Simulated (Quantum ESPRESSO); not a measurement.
# W: projected density of states

Tungsten (W), cubic, space group Im3̄m (No. 229), a = 3.165 Å. Computed with PBE in Quantum ESPRESSO (a plane-wave cutoff of 544 eV and 20 × 20 × 20 k-points). The curves are smoothed (Gaussian, σ = 0.27 eV). Zero is the Fermi level.

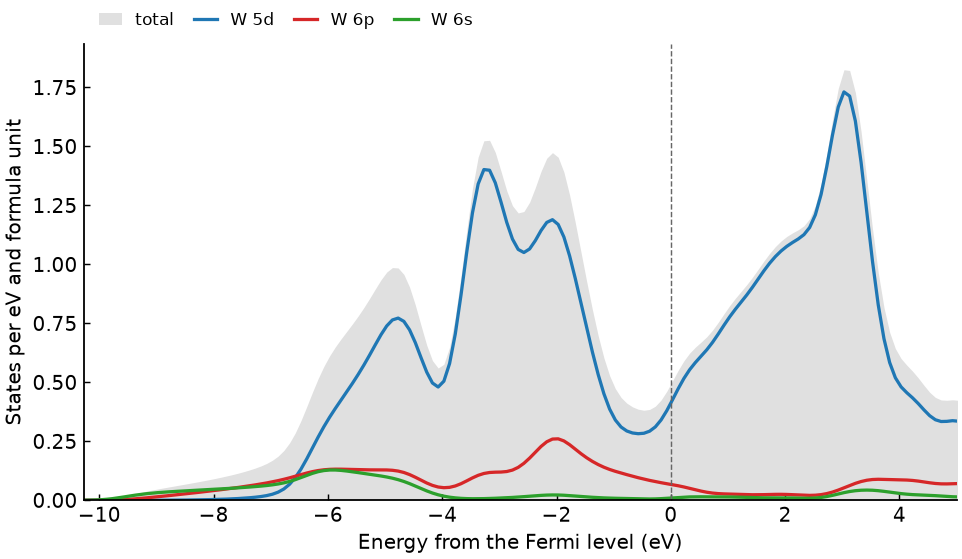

At the Fermi level lie 0.46 states per eV and formula unit, mainly W 5d (84 %) with W 6p (13 %). Between −9.7 and −0.1 eV lie 4.6 filled W 5d states per atom, on average at −3.2 eV. The highest peak of filled states in the plot, at about −3.2 eV, is almost purely W 5d (92 %).

Spin–orbit coupling is left out; with W it would split and shift some states.

Wall times in the study that this comes from, which may hold more runs than are used here (PBE, W, 1 atom, k-mesh 20×20×20, cutoff 544.2 eV), all on 4 MPI ranks of Intel Xeon Platinum 8488C (Sapphire Rapids), shared host:

| program | run | wall time |
| --- | --- | --- |
| Quantum ESPRESSO's pw.x | SCF | 5.5 s |
| Quantum ESPRESSO's projwfc.x | projections | 1.8 s |

Each time is that of one step. Some steps read the files of earlier runs, which need not all be listed here.

[This study's Quantum ESPRESSO runs used version 7.5.]
